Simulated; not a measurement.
# The cluster C₄H+: single points with varied inputs

How do the results and run time of the cluster C₄H+ respond when the settings are drawn wide?

Program: an electronic-structure code, Gaussian basis. Level of theory: the settings change from run to run. These are calculated values, not measurements.

1 further run of the same task is left out (it didn't finish).

### Step 1. The geometry

The structure was relaxed beforehand with PBE0-D4 in a triple-zeta def2 set.

5 atoms, charge 1, spin multiplicity 1.

Atoms are counted from 1 here; the program's logs count them from 0.

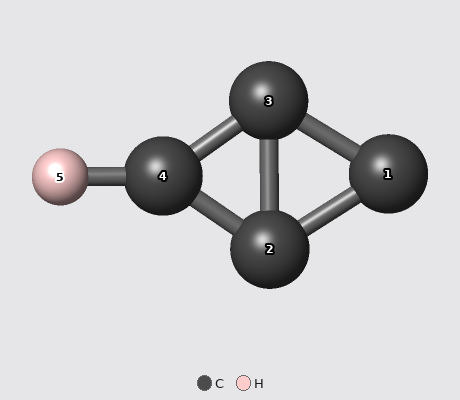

The structure; carbon dark grey, hydrogen pink; atoms are numbered from 1 in the order of the file.

### Step 2. wB97X/6-31G*

This run has finite nuclei, high accuracy.

Input file in.yaml:

```yaml
crystal:
  periodic: [false, false, false]
  atoms:
    - {symbol: C, position_ang: [0.751283, 1.220134, 0.874186]}
    - {symbol: C, position_ang: [0.745965, -0.197787, 0.431680]}
    - {symbol: C, position_ang: [-0.375865, 0.800354, 0.002722]}
    - {symbol: C, position_ang: [-0.316990, -0.515784, -0.371172]}
    - {symbol: H, position_ang: [-0.804394, -1.306916, -0.937406]}
basis:
  gaussian: {orbitals: "6-31G*", nuclear_model: gaussian}
total_charge: 1
hamiltonian: {xc: {name: wB97X}}
accuracy: high
scf: {omitted_lower_state_checks: [starts]}
output: {forces: true}
```

Run with:

```console
$ dft run in.yaml --threads 4 --pin off --events-out ev --progress --plain --max-ram 3916MiB
```

The program printed:

```text
Functional definition: wB97X
  name "wB97X"
  cite "Chai & Head-Gordon, J. Chem. Phys. 128, 084106 (2008) doi:10.1063/1.2834918"
  cite "Becke, J. Chem. Phys. 107, 8554 (1997) doi:10.1063/1.475007"
  parameter omega = 0.3/bohr
  parameter cx = 0.157706
  parameter cx1 = 0.726479
  parameter cx2 = 1.04760
  parameter cx3 = -5.70635
  parameter cx4 = 13.2794
  parameter css1 = -4.33879
  parameter css2 = 18.2308
  parameter css3 = -31.7430
  parameter css4 = 17.2901
  parameter cos1 = 2.37031
  parameter cos2 = -11.3995
  parameter cos3 = 6.58405
  parameter cos4 = -3.78132
  # The coefficients of nought are those of the uniform gas.
  exchange = spin_sum(e_x_unif_sr(omega)*poly(b97_u_x, 1 - cx, cx1, cx2, cx3, cx4)) + cx*exact_x_sr(omega)
      + exact_x_lr(omega)
  correlation = spin_sum(e_c_pw_same_spin*poly(b97_u_same, 1, css1, css2, css3, css4))
      + integral(e_c_pw_opposite_spin*poly(b97_u_opposite, 1, cos1, cos2, cos3, cos4))
these checks for a lower state are left out or cut short: starts
1413 factors; integrals over basis functions are off by at most 2.9e-9 eV
241 factors; integrals over basis functions are off by at most 1.8e-9 eV
mean field evaluation 1: about -4144.1566 eV, gradient 2.1e1 eV
mean field evaluation 2: about -4145.0839 eV, gradient 9.6e0 eV
mean field evaluation 4: about -4145.2978 eV, gradient 6.1e-1 eV
mean field evaluation 8: about -4145.3087 eV, gradient 3.0e-2 eV
mean field evaluation 16: about -4145.3087 eV, gradient 7.7e-5 eV
mean field -4145.30868174 eV, -152.3372842628 hartree, gradient 1.3e-8 eV, S^2 0.000000; 0 other end points of the search recorded, 0 dependent functions left out
the calculation of the forces begins
reference -4145.30868013 eV, -152.3372842036 hartree; 12, 12 occupied and 50, 50 virtual orbitals, 1413 factors
Total energy: -4145.30868013 eV, -152.3372842036 hartree
Atom 0 at     0.751283     1.220134     0.874186 Å, force     0.091837     0.151108     0.112899 eV/Å
Atom 1 at     0.745965    -0.197787     0.431680 Å, force    -0.337264     0.289882    -0.141660 eV/Å
Atom 2 at    -0.375865     0.800354     0.002722 Å, force     0.332315    -0.306234     0.114258 eV/Å
Atom 3 at    -0.316990    -0.515784    -0.371172 Å, force    -0.079485    -0.118715    -0.067568 eV/Å
Atom 4 at    -0.804394    -1.306916    -0.937406 Å, force    -0.007404    -0.016040    -0.017929 eV/Å
Dipole moment:    -0.322942    -0.524348    -0.375684 e Å
Checks for a lower state left out: starts
```

Wall time 3.9 s (4 threads of Arm Neoverse V1, shared host).

Largest force 0.467 eV/Å.

### Step 3. rPW86-PBE/aug-cc-pVDZ

Set apart from the defaults: charge 0, multiplicity 2, density fitting with def2-universal-jkfit.

Edit in.yaml of step 2 so:

```diff
@@ -9,7 +9,5 @@
 basis:
-  gaussian: {orbitals: "6-31G*", nuclear_model: gaussian}
-total_charge: 1
-hamiltonian: {xc: {name: wB97X}}
-accuracy: high
-scf: {omitted_lower_state_checks: [starts]}
+  gaussian: {orbitals: aug-cc-pVDZ, fitting: {mean_field: def2-universal-jkfit}}
+magnetization: {spin_polarized: true, initial_magnetization: 1}
+hamiltonian: {xc: {name: rPW86-PBE}}
 output: {forces: true}
```

The command is unchanged.

The program printed:

```text
Functional definition: rPW86-PBE
  name "rPW86-PBE"
  cite "Murray, Lee & Langreth, J. Chem. Theory Comput. 5, 2754 (2009) doi:10.1021/ct900365q"
  cite "Perdew, Burke & Ernzerhof, Phys. Rev. Lett. 77, 3865 (1996) doi:10.1103/PhysRevLett.77.3865"
  parent pbe
  exchange = rpw86_x
  correlation = pbe_c
318 factors; integrals over basis functions are off by at most 2.1e-1 eV
mean field evaluation 1: about -4160.3421 eV, gradient 3.1e1 eV
mean field evaluation 2: about -4158.2754 eV, gradient 3.7e1 eV
mean field evaluation 4: about -4165.9100 eV, gradient 4.9e0 eV
mean field evaluation 8: about -4166.0403 eV, gradient 5.6e-2 eV
mean field evaluation 16: about -4166.0403 eV, gradient 1.4e-5 eV
mean field -4166.04034503 eV, -153.0991588362 hartree, gradient 1.4e-5 eV, S^2 0.757777; 1 other end points of the search recorded, 0 dependent functions left out
the calculation of the forces begins
reference -4166.04048106 eV, -153.0991638354 hartree; 13, 12 occupied and 88, 89 virtual orbitals, 318 factors
Total energy: -4166.04048106 eV, -153.0991638354 hartree
Atom 0 at     0.751283     1.220134     0.874186 Å, force     0.078946     0.133581     0.105143 eV/Å
Atom 1 at     0.745965    -0.197787     0.431680 Å, force     0.699165     1.104197     0.796566 eV/Å
Atom 2 at    -0.375865     0.800354     0.002722 Å, force     0.676868     1.124843     0.788294 eV/Å
Atom 3 at    -0.316990    -0.515784    -0.371172 Å, force    -1.491376    -2.421616    -1.732093 eV/Å
Atom 4 at    -0.804394    -1.306916    -0.937406 Å, force     0.036396     0.058994     0.042090 eV/Å
Dipole moment:    -0.378205    -0.613792    -0.439245 e Å
```

It took 2.7 s on 4 threads of Arm Neoverse V1, shared host.

Largest force 3.330 eV/Å, dipole 4.05 D, ⟨S²⟩ 0.758.

### Step 4. RPBE/x2c-TZVPPall

Set apart from the defaults: atoms shaken by 0.08 Å, D4 dispersion.

Input file in.yaml:

```yaml
crystal:
  periodic: [false, false, false]
  atoms:
    - {symbol: C, position_ang: [0.778249, 1.305162, 0.850880]}
    - {symbol: C, position_ang: [0.637676, -0.253170, 0.506894]}
    - {symbol: C, position_ang: [-0.281859, 0.840040, 0.058593]}
    - {symbol: C, position_ang: [-0.191189, -0.560754, -0.391365]}
    - {symbol: H, position_ang: [-0.657407, -1.307549, -0.985270]}
basis:
  gaussian: {orbitals: x2c-TZVPPall}
total_charge: 1
hamiltonian: {xc: {name: RPBE}, dispersion: d4}
```

Same command.

The program printed:

```text
Functional definition: RPBE
  name "RPBE"
  cite "Hammer, Hansen & Nørskov, Phys. Rev. B 59, 7413 (1999) doi:10.1103/PhysRevB.59.7413"
  cite "Perdew, Burke & Ernzerhof, Phys. Rev. Lett. 77, 3865 (1996) doi:10.1103/PhysRevLett.77.3865"
  parameter kappa = 0.804
  parameter beta = 0.06672455060314922
  exchange = rpbe_x(kappa = kappa, mu = beta*pi^2/3)
  correlation = pbe_c(beta = beta)
779 factors; their error is unknown
mean field evaluation 1: about -4140.0146 eV, gradient 6.3e1 eV
mean field evaluation 2: about -4111.1015 eV, gradient 1.2e2 eV
mean field evaluation 4: about -4148.0994 eV, gradient 2.4e1 eV
mean field evaluation 8: about -4149.5924 eV, gradient 1.0e0 eV
mean field evaluation 16: about -4149.5794 eV, gradient 7.2e-4 eV
mean field -4149.57943505 eV, -152.4942315523 hartree, gradient 3.9e-5 eV, S^2 0.000000; 1 other end points of the search recorded, 0 dependent functions left out
reference -4149.57946918 eV, -152.4942328063 hartree; 12, 12 occupied and 126, 126 virtual orbitals, 779 factors
Total energy: -4149.88916814 eV, -152.5056140332 hartree
Relativity: scalar
```

Run time: 0.8 s. Hardware: 4 threads of Arm Neoverse V1, shared host.

### Step 5. PBE0/cc-pVDZ

This run has charge +2, multiplicity 2, coordinates scaled by 0.92, D3(BJ) with three-body dispersion, the search for lower states set to full.

Input file in.yaml:

```yaml
crystal:
  periodic: [false, false, false]
  atoms:
    - {symbol: C, position_ang: [0.691181, 1.122523, 0.804251]}
    - {symbol: C, position_ang: [0.686288, -0.181964, 0.397145]}
    - {symbol: C, position_ang: [-0.345796, 0.736325, 0.002504]}
    - {symbol: C, position_ang: [-0.291630, -0.474521, -0.341478]}
    - {symbol: H, position_ang: [-0.740042, -1.202363, -0.862414]}
basis:
  gaussian: {orbitals: cc-pVDZ}
total_charge: 2
magnetization: {spin_polarized: true, initial_magnetization: 1}
hamiltonian: {xc: {name: PBE0}, dispersion: d3bjatm}
scf: {lower_state_search: full}
```

Launched as before.

The program printed:

```text
Functional definition: PBE0
  name "PBE0"
  cite "Adamo & Barone, J. Chem. Phys. 110, 6158 (1999) doi:10.1063/1.478522"
  cite "Perdew, Burke & Ernzerhof, Phys. Rev. Lett. 77, 3865 (1996) doi:10.1103/PhysRevLett.77.3865"
  parent pbe
  parameter a = 0.25
  parameter kappa = 0.804
  parameter beta = 0.06672455060314922
  exchange = (1 - a)*pbe_x(kappa = kappa, mu = beta*pi^2/3) + a*exact_x
  correlation = pbe_c(beta = beta)
574 factors; integrals over basis functions are off by at most 5.9e-4 eV
mean field evaluation 1: about -4107.5439 eV, gradient 5.0e1 eV
mean field evaluation 2: about -4108.0335 eV, gradient 4.9e1 eV
mean field evaluation 4: about -4121.1000 eV, gradient 1.6e1 eV
mean field evaluation 8: about -4122.4496 eV, gradient 3.7e-1 eV
mean field evaluation 16: about -4122.4745 eV, gradient 6.5e-3 eV
mean field evaluation 32: about -4122.4467 eV, gradient 6.5e-1 eV
mean field evaluation 64: about -4116.1334 eV, gradient 4.2e0 eV
mean field evaluation 96: about -4122.4745 eV, gradient 8.3e-3 eV
mean field evaluation 128: about -4122.4745 eV, gradient 7.5e-5 eV
mean field -4122.47454188 eV, -151.4981451005 hartree, gradient 3.8e-5 eV, S^2 0.756406; 7 other end points of the search recorded, 0 dependent functions left out
reference -4122.47455655 eV, -151.4981456396 hartree; 12, 11 occupied and 49, 50 virtual orbitals, 574 factors
Total energy: -4122.54713832 eV, -151.5008129705 hartree
```

Wall time 2.6 s (4 threads of Arm Neoverse V1, shared host).

⟨S²⟩ 0.756.

### Step 6. The runs in one table

```csv
level,charge,multiplicity,geometry,functions,energy (eV),time
wB97X/6-31G*,1,1,relaxed,62,-4145.309,3.9 s
rPW86-PBE/aug-cc-pVDZ,0,2,relaxed,101,-4166.040,2.7 s
RPBE/x2c-TZVPPall,1,1,shaken,138,-4149.889,0.8 s
PBE0/cc-pVDZ,2,2,scaled,61,-4122.547,2.6 s
```

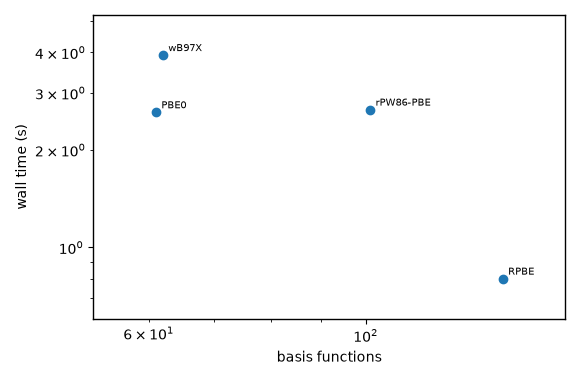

Wall time against the number of basis functions (shared host).

### Step 7. Results

| quantity | value |
| --- | --- |
| runs | 4 |
| quickest | RPBE/x2c-TZVPPall, 0.8 s |
| slowest | wB97X/6-31G*, 3.9 s |

The runs differ in state or geometry as well as level, so their energies can't be set against each other. wB97X/6-31G* took 5 times as long as RPBE/x2c-TZVPPall. The jobs differ in tasks and options as well as level. At the PBE0-D4/def2-TZVP geometry and in the same state, runs without warnings or point charges leave forces up to 0.47 eV/Å (wB97X/6-31G*).
